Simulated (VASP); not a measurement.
# A VASP study of Cu2O (Cuprite) (PBE): structure first, properties next, part 5 of 7

Aim: relax Cu2O (Cuprite) with PBE, compute its properties on that cell and hold them against experiment. The start is a cell from a database of measured crystal structures.

VASP 6.6.1, plane waves and PAW; the level of theory is named at each step.

So far, least gap on mesh and path (eV): step 5 (band structure (PBE)) 0.466. The relaxed cell has a = 4.308 Å (conventional setting).

**8. Optical spectrum (PBE)**

Level of this step: PBE; plane waves and PAW (Cu, O) (VASP).

LOPTICS sums transitions from filled to empty bands. The mesh is finer than in the run before. NBANDS is raised for it.

Contents of INCAR:

```
SYSTEM = Cu2O
PREC = Accurate
ENCUT = 520
EDIFF = 1E-06
NELM = 100
ISMEAR = 0
SIGMA = 0.05
LREAL = .FALSE.
ALGO = Normal
GGA = PE
NBANDS = 76
LASPH = .TRUE.
LORBIT = 11
LWAVE = .FALSE.
LCHARG = .FALSE.
KPAR = 4
LOPTICS = .TRUE.
NEDOS = 1500
CSHIFT = 0.1
```

Contents of POSCAR:

```
Cu2O
1.0
    4.3078385414      0.0000000000      0.0000000000
    0.0000000000      4.3078385414      0.0000000000
    0.0000000000      0.0000000000      4.3078385414
Cu O
4 2
Direct
    0.2500000000      0.2500000000      0.2500000000
    0.2500000000      0.7500000000      0.7500000000
    0.7500000000      0.7500000000      0.2500000000
    0.7500000000      0.2500000000      0.7500000000
    0.0000000000      0.0000000000      0.0000000000
    0.5000000000      0.5000000000      0.5000000000
```

Contents of KPOINTS:

```
Automatic mesh
0
Gamma
8 8 8
0 0 0
```

PAW data sets: Cu and O (PBE family, release 64).

On the command line:

```sh
mpirun -np 4 vasp_std
```

The log of the run:

```text
[... set-up lines as in an earlier step ...]
 entering main loop
       N       E                     dE             d eps       ncg     rms          rms(c)
DAV:   1     0.561686645597E+03    0.56169E+03   -0.18503E+04  6604   0.115E+03
DAV:   2     0.842016903356E+02   -0.47748E+03   -0.40796E+03  5320   0.283E+02
DAV:   3    -0.272317431983E+02   -0.11143E+03   -0.98238E+02  5604   0.119E+02
DAV:   4    -0.332540353288E+02   -0.60223E+01   -0.59406E+01  6288   0.342E+01
DAV:   5    -0.333401869556E+02   -0.86152E-01   -0.86111E-01  6344   0.452E+00    0.184E+01
DAV:   6    -0.308917983997E+02    0.24484E+01   -0.14458E+01  7624   0.645E+01    0.130E+01
DAV:   7    -0.273247644700E+02    0.35670E+01   -0.54432E+00  7388   0.429E+01    0.248E+00
DAV:   8    -0.273105636527E+02    0.14201E-01   -0.31921E-01  6328   0.220E+00    0.151E+00
DAV:   9    -0.272887295245E+02    0.21834E-01   -0.20052E-02  8068   0.111E+00    0.116E-01
DAV:  10    -0.272890299626E+02   -0.30044E-03   -0.22215E-03  6244   0.212E-01    0.526E-02
DAV:  11    -0.272891147693E+02   -0.84807E-04   -0.13849E-04  7056   0.977E-02    0.247E-02
DAV:  12    -0.272891087969E+02    0.59723E-05   -0.23128E-05  7552   0.543E-02    0.777E-03
DAV:  13    -0.272891083744E+02    0.42255E-06   -0.35845E-06  6940   0.252E-02
   1 F= -.27289108E+02 E0= -.27289108E+02  d E =-.463987E-12
 optical routines
 imaginary and real dielectric function
 recalculating local potential from charge density
 direction            1
 direction            2
 direction            3
```

Elapsed: 23 s, on 4 MPI ranks of Intel Xeon 6975P-C (Granite Rapids), shared host; peak memory 1.7 GiB.

From OUTCAR (step 8):

```text
   k-points           NKPTS =     35   k-points in BZ     NKDIM =     35   number of bands    NBANDS=     76

   NELECT =      56.0000    total number of electrons

 E-fermi :   4.6251

 k-point     1 :       0.0000    0.0000    0.0000
  band No.  band energies     occupation
    ...
     24       2.9064      2.00000
     25       2.9064      2.00000
     26       4.4032      2.00000
     27       4.4032      2.00000
     28       4.4032      2.00000
     29       4.8694      0.00000
     30       5.7691      0.00000
     31       5.7691      0.00000
     32      12.1521      0.00000
     33      12.1521      0.00000
    ...

  Total       -0.1079826     -0.1079826     -0.1079826     -0.0000000      0.0000000      0.0000000
  in kB       -2.1641438     -2.1641438     -2.1641438     -0.0000000      0.0000000      0.0000000
  external PRESSURE =      -2.1641438 kB  Pullay stress =       0.0000000 kB

 POSITION                                       TOTAL-FORCE (eV/Angst)
 -----------------------------------------------------------------------------------
      1.07696      1.07696      1.07696         0.000000      0.000000      0.000000
      1.07696      3.23088      3.23088         0.000000     -0.000000      0.000000
      3.23088      3.23088      1.07696        -0.000000     -0.000000     -0.000000
      3.23088      1.07696      3.23088         0.000000     -0.000000     -0.000000
      0.00000      0.00000      0.00000        -0.000000      0.000000      0.000000
      2.15392      2.15392      2.15392        -0.000000      0.000000      0.000000
 -----------------------------------------------------------------------------------
    total drift:                               -0.000000      0.000000      0.000000

  FREE ENERGIE OF THE ION-ELECTRON SYSTEM (eV)
  ---------------------------------------------------
  free  energy   TOTEN  =       -27.2891083744 eV

  energy  without entropy=      -27.2891083744  energy(sigma->0) =      -27.28910837

 plasma frequency squared (from intraband transitions) (eV^2)
  --------------------------------------------------------------------------------------
       0.000       0.000       0.000
       0.000       0.000      -0.000
       0.000      -0.000       0.000

[... 9 parts as in an earlier step ...]

[... 7 further parts left out ...]
```

With so small a gap the low-energy part of the spectrum hangs on the few k-points near the gap and is not converged. These are independent-particle spectra without excitons or local fields, and fine structure depends on the mesh and on CSHIFT.

Numbers from this step:

* SCF cycles: 13
* bands: 76
* irreducible k-points: 35
* Fermi energy: 4.625 eV
* pressure: -0.2164 GPa

The imaginary dielectric function, xx has structure finer than the step of the table below, so its rows give means over 1 eV, whole bins alone (the curve runs from 0 to 25.0 eV). Peaks (eV: height): 3.1: 13.6, 3.7: 12.6.

Table of imaginary dielectric function, xx by photon energy; means over each step:

| photon energy (eV) | imaginary dielectric function, xx |
| --- | --- |
| 1 | 0.735 |
| 2 | 3.77 |
| 3 | 10.8 |
| 4 | 10.00 |
| 5 | 4.91 |
| 6 | 3.19 |
| 7 | 3.04 |
| 8 | 2.92 |
| 9 | 2.21 |
| 10 | 2.03 |
| 11 | 1.83 |
| 12 | 1.48 |
| 13 | 1.31 |
| 14 | 1.09 |
| 15 | 1.09 |
| 16 | 0.976 |
| 17 | 1.01 |
| 18 | 0.982 |
| 19 | 0.829 |
| 20 | 0.664 |
| 21 | 0.604 |
| 22 | 0.540 |
| 23 | 0.540 |
| 24 | 0.503 |

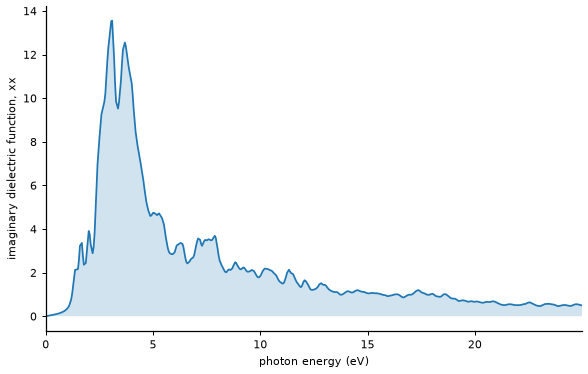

Imaginary dielectric function, xx, plotted against photon energy.

Table of real dielectric function, xx by photon energy:

```
photon energy (eV)  real dielectric function, xx
                 0                          9.02
                 2                          11.3
                 4                        -0.447
                 6                         0.532
                 8                        -0.653
                10                         0.575
                12                         0.345
                14                         0.525
                16                         0.536
                18                         0.426
                20                         0.451
                22                         0.580
                24                         0.636
```

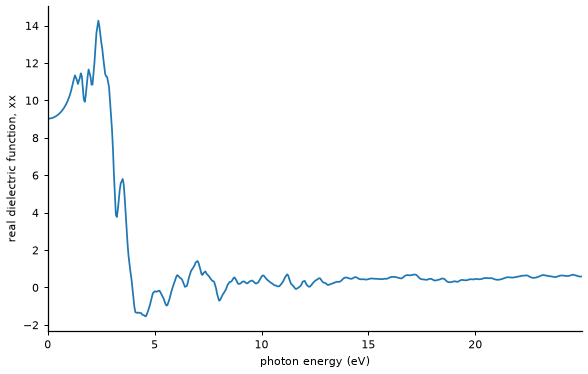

Real dielectric function, xx, plotted against photon energy.

The mean of ε2 over directions passes 5 % of its top at 1.18 eV, against a least direct gap of 0.47 eV on this mesh, so the first direct transitions are weak, forbidden or few.

**9. Electric field gradients (PBE)**

Field gradients probe how far the charge around each nucleus departs from cubic symmetry; LASPH keeps the non-spherical terms inside the spheres.

Contents of INCAR:

```
SYSTEM = Cu2O
PREC = Accurate
ENCUT = 520
EDIFF = 1E-07
NELM = 100
ISMEAR = 0
SIGMA = 0.05
LREAL = .FALSE.
ALGO = Normal
GGA = PE
NBANDS = 34
LASPH = .TRUE.
LORBIT = 11
LWAVE = .FALSE.
LCHARG = .FALSE.
KPAR = 4
LEFG = .TRUE.
```

POSCAR is that of step 8.

Contents of KPOINTS:

```
Automatic mesh
0
Gamma
5 5 5
0 0 0
```

On the command line:

```sh
mpirun -np 4 vasp_std
```

The log of the run:

```text
[... set-up lines as in an earlier step ...]
 entering main loop
       N       E                     dE             d eps       ncg     rms          rms(c)
[... 14 cycles as in an earlier step ...]
DAV:  15    -0.272866902269E+02    0.45919E-07   -0.16486E-06   958   0.199E-02    0.155E-03
DAV:  16    -0.272866902006E+02    0.26350E-07   -0.19691E-07   452   0.527E-03
ion   1
     0.0000000   -11.6314531   -11.6314531     0.0000000   -11.6314531     0.0000000
     0.0000464   -11.6314529   -11.6314529     0.0000000   -11.6314529     0.0000000
     0.0000639   -11.6314528   -11.6314528     0.0000000   -11.6314528     0.0000000
     0.0000880   -11.6314525   -11.6314525     0.0000000   -11.6314525     0.0000000
     0.0001211   -11.6314521   -11.6314521     0.0000000   -11.6314521     0.0000000

     0.0000000    27.8291899    27.8291899     0.0000000    27.8291899     0.0000000
     0.0000464    27.8262775    27.8262775     0.0000000    27.8262775     0.0000000
     0.0000639    27.8245104    27.8245104     0.0000000    27.8245104     0.0000000
     0.0000880    27.8215651    27.8215651     0.0000000    27.8215651     0.0000000
     0.0001211    27.8166804    27.8166804     0.0000000    27.8166804     0.0000000

ion   2
     0.0000000    11.6314531   -11.6314531    -0.0000000    11.6314531    -0.0000000
     0.0000464    11.6314529   -11.6314529    -0.0000000    11.6314529    -0.0000000
     0.0000639    11.6314528   -11.6314528    -0.0000000    11.6314528    -0.0000000
     0.0000880    11.6314525   -11.6314525    -0.0000000    11.6314525    -0.0000000
     0.0001211    11.6314521   -11.6314521    -0.0000000    11.6314521    -0.0000000

     0.0000000   -27.8291899    27.8291899    -0.0000000   -27.8291899    -0.0000000
     0.0000464   -27.8262775    27.8262775    -0.0000000   -27.8262775    -0.0000000
     0.0000639   -27.8245104    27.8245104    -0.0000000   -27.8245104    -0.0000000
     0.0000880   -27.8215651    27.8215651    -0.0000000   -27.8215651    -0.0000000
     0.0001211   -27.8166804    27.8166804    -0.0000000   -27.8166804    -0.0000000

ion   3
     0.0000000   -11.6314531    11.6314531     0.0000000    11.6314531     0.0000000
     0.0000464   -11.6314529    11.6314529     0.0000000    11.6314529     0.0000000
     0.0000639   -11.6314528    11.6314528     0.0000000    11.6314528     0.0000000
     0.0000880   -11.6314525    11.6314525     0.0000000    11.6314525     0.0000000
     0.0001211   -11.6314521    11.6314521     0.0000000    11.6314521     0.0000000

     0.0000000    27.8291899   -27.8291899     0.0000000   -27.8291899     0.0000000
     0.0000464    27.8262775   -27.8262775     0.0000000   -27.8262775     0.0000000
     0.0000639    27.8245104   -27.8245104     0.0000000   -27.8245104     0.0000000
     0.0000880    27.8215651   -27.8215651     0.0000000   -27.8215651     0.0000000
     0.0001211    27.8166804   -27.8166804     0.0000000   -27.8166804     0.0000000

ion   4
     0.0000000    11.6314531    11.6314531    -0.0000000   -11.6314531    -0.0000000
     0.0000464    11.6314529    11.6314529    -0.0000000   -11.6314529    -0.0000000
     0.0000639    11.6314528    11.6314528    -0.0000000   -11.6314528    -0.0000000
     0.0000880    11.6314525    11.6314525    -0.0000000   -11.6314525    -0.0000000
     0.0001211    11.6314521    11.6314521    -0.0000000   -11.6314521    -0.0000000

     0.0000000   -27.8291899   -27.8291899    -0.0000000    27.8291899    -0.0000000
     0.0000464   -27.8262775   -27.8262775    -0.0000000    27.8262775    -0.0000000
     0.0000639   -27.8245104   -27.8245104    -0.0000000    27.8245104    -0.0000000
     0.0000880   -27.8215651   -27.8215651    -0.0000000    27.8215651    -0.0000000
     0.0001211   -27.8166804   -27.8166804    -0.0000000    27.8166804    -0.0000000

ion   5
     0.0000000     0.0000000    -0.0000000    -0.0000000     0.0000000     0.0000000
     0.0000293     0.0000000    -0.0000000    -0.0000000     0.0000000     0.0000000
     0.0000403     0.0000000    -0.0000000    -0.0000000     0.0000000     0.0000000
     0.0000555     0.0000000    -0.0000000    -0.0000000     0.0000000     0.0000000
     0.0000765     0.0000000    -0.0000000    -0.0000000     0.0000000     0.0000000

     0.0000000     0.0000000    -0.0000000    -0.0000000     0.0000000     0.0000000
     0.0000293     0.0000000    -0.0000000    -0.0000000     0.0000000     0.0000000
     0.0000403     0.0000000    -0.0000000    -0.0000000     0.0000000     0.0000000
     0.0000555     0.0000000    -0.0000000    -0.0000000     0.0000000     0.0000000
     0.0000765     0.0000000    -0.0000000    -0.0000000     0.0000000     0.0000000

ion   6
     0.0000000    -0.0000000     0.0000000    -0.0000000     0.0000000     0.0000000
     0.0000293    -0.0000000     0.0000000    -0.0000000     0.0000000     0.0000000
     0.0000403    -0.0000000     0.0000000    -0.0000000     0.0000000     0.0000000
     0.0000555    -0.0000000     0.0000000    -0.0000000     0.0000000     0.0000000
     0.0000765    -0.0000000     0.0000000    -0.0000000     0.0000000     0.0000000

     0.0000000    -0.0000000     0.0000000    -0.0000000     0.0000000     0.0000000
     0.0000293    -0.0000000     0.0000000    -0.0000000     0.0000000     0.0000000
     0.0000403    -0.0000000     0.0000000    -0.0000000     0.0000000     0.0000000
     0.0000555    -0.0000000     0.0000000    -0.0000000     0.0000000     0.0000000
     0.0000765    -0.0000000     0.0000000    -0.0000000     0.0000000     0.0000000

   1 F= -.27286690E+02 E0= -.27286690E+02  d E =-.928508E-12
```

The job ended after 6.8 s (4 MPI ranks; peak memory 0.71 GiB).

Parts of OUTCAR (step 9):

```text
   NELECT =      56.0000    total number of electrons

 E-fermi :   4.6308

 k-point     1 :       0.0000    0.0000    0.0000
  band No.  band energies     occupation
    ...
     24       2.9073      2.00000
     25       2.9073      2.00000
     26       4.4048      2.00000
     27       4.4048      2.00000
     28       4.4048      2.00000
     29       4.8710      0.00000
     30       5.7692      0.00000
     31       5.7692      0.00000
     32      12.1531      0.00000
     33      12.1531      0.00000
    ...

  Total        0.0129554      0.0129554      0.0129554      0.0000000      0.0000000     -0.0000000
  in kB        0.2596465      0.2596465      0.2596465      0.0000000      0.0000000     -0.0000000
  external PRESSURE =       0.2596465 kB  Pullay stress =       0.0000000 kB

 POSITION                                       TOTAL-FORCE (eV/Angst)
 -----------------------------------------------------------------------------------
      1.07696      1.07696      1.07696         0.000000      0.000000     -0.000000
      1.07696      3.23088      3.23088        -0.000000     -0.000000      0.000000
      3.23088      3.23088      1.07696        -0.000000      0.000000     -0.000000
      3.23088      1.07696      3.23088         0.000000      0.000000     -0.000000
      0.00000      0.00000      0.00000         0.000000     -0.000000      0.000000
      2.15392      2.15392      2.15392         0.000000     -0.000000      0.000000
 -----------------------------------------------------------------------------------
    total drift:                               -0.000000      0.000000      0.000000

  FREE ENERGIE OF THE ION-ELECTRON SYSTEM (eV)
  ---------------------------------------------------
  free  energy   TOTEN  =       -27.2866902006 eV

  energy  without entropy=      -27.2866902006  energy(sigma->0) =      -27.28669020

 Electric field gradients after diagonalization (V/A^2)
 (convention: |V_zz| > |V_xx| > |V_yy|)
----------------------------------------------------------------------
 ion       V_xx      V_yy      V_zz     asymmetry (V_yy - V_xx)/ V_zz
----------------------------------------------------------------------
   1      29.212    29.212   -58.424       0.000
   2      29.212    29.212   -58.424       0.000
   3      29.212    29.212   -58.424       0.000
   4      29.212    29.212   -58.424       0.000
   5       0.000    -0.000     0.000      -0.605
   6       0.000     0.000     0.000      -0.134
----------------------------------------------------------------------

[... 10 parts as in an earlier step ...]

[... 7 further parts left out ...]
```

Numbers from this step:

* SCF cycles: 16
* bands: 34
* irreducible k-points: 10
* Fermi energy: 4.631 eV
* pressure: 0.02596 GPa

Electric field gradients, by row:

```
atom  Vxx (V/Å²)  Vyy (V/Å²)  Vzz (V/Å²)  asymmetry
 Cu1       29.21       29.21      -58.42          0
 Cu2       29.21       29.21      -58.42          0
 Cu3       29.21       29.21      -58.42          0
 Cu4       29.21       29.21      -58.42          0
  O5           0           0           0          -
  O6           0           0           0          -
```

The largest gradient, -58.42 V/Å², sits on Cu1 and like sites; times the quadrupole moment of a nucleus that has one, it gives the coupling that NMR and NQR see.

**10. Core-level energies (PBE)**

Core levels shift with the potential at each site, so they tell like atoms on unlike sites apart.

Edit INCAR of step 9 so:

```diff
@@ -3,3 +3,3 @@
 ENCUT = 520
-EDIFF = 1E-07
+EDIFF = 1E-06
 NELM = 100
@@ -16,2 +16,2 @@
 KPAR = 4
-LEFG = .TRUE.
+ICORELEVEL = 1
```

POSCAR is that of step 9.

KPOINTS is that of step 9.

On the command line:

```sh
mpirun -np 4 vasp_std
```

The log of the run:

```text
[... set-up lines as in an earlier step ...]
 entering main loop
       N       E                     dE             d eps       ncg     rms          rms(c)
[... 15 cycles as in an earlier step ...]
   1 F= -.27286690E+02 E0= -.27286690E+02  d E =-.931953E-12
```

It took 6.4 s on 4 MPI ranks; peak memory 0.71 GiB; 18 s of CPU time.

OUTCAR, selected parts (step 10):

```text
   NELECT =      56.0000    total number of electrons

 the core state eigenenergies are
   1-  1s  -8843.4598  2s  -1055.7226  2p   -910.1841  3s   -107.5994  3p    -64.9852

   2-  1s  -8843.4598  2s  -1055.7226  2p   -910.1841  3s   -107.5994  3p    -64.9852

   3-  1s  -8843.4598  2s  -1055.7226  2p   -910.1841  3s   -107.5994  3p    -64.9852

   4-  1s  -8843.4598  2s  -1055.7226  2p   -910.1841  3s   -107.5994  3p    -64.9852

   5-  1s   -502.7656
   6-  1s   -502.7656

 E-fermi :   4.6309

[... 20 parts as in an earlier step ...]

[... 1 further part left out ...]
```

These are scalar-relativistic Kohn-Sham levels of the ground state, with no core hole, so they are not binding energies.

Numbers from this step:

* SCF cycles: 15
* pressure: -0.04007 GPa

Kohn-Sham core levels. Core levels, by row:

```
atom  shell  level below the valence-band top (eV)
 Cu1     1s                                   8848
 Cu1     2s                                   1060
 Cu1     2p                                  914.6
 Cu1     3s                                    112
 Cu1     3p                                  69.39
 Cu2     1s                                   8848
 Cu2     2s                                   1060
 Cu2     2p                                  914.6
 Cu2     3s                                    112
 Cu2     3p                                  69.39
 Cu3     1s                                   8848
 Cu3     2s                                   1060
 Cu3     2p                                  914.6
 Cu3     3s                                    112
 Cu3     3p                                  69.39
 Cu4     1s                                   8848
 Cu4     2s                                   1060
 Cu4     2p                                  914.6
 Cu4     3s                                    112
 Cu4     3p                                  69.39
  O5     1s                                  507.2
  O6     1s                                  507.2
```

Atoms of one element give levels within 0.1 eV of each other.

(Continued in part 6 of 7.)

[Lines on the potential files, build, host, timing and source positions are cut from VASP's logs without a mark.]

[Logs are printed without paths, hosts, clocks, repeated set-up lines and the standing remarks that a program may print on its own settings, such as how far it seeks lower states.]

[Hosts, paths, dates, database ids (printed as entryN), source tags and the programs' standing remarks are cut or masked in the printed files.]

[A measured line is paired with the nearest computed mode of its activity, which favours agreement.]

[In band tables of VASP the shares of atoms and orbitals are scaled to a sum of 1 inside the atoms' spheres.]
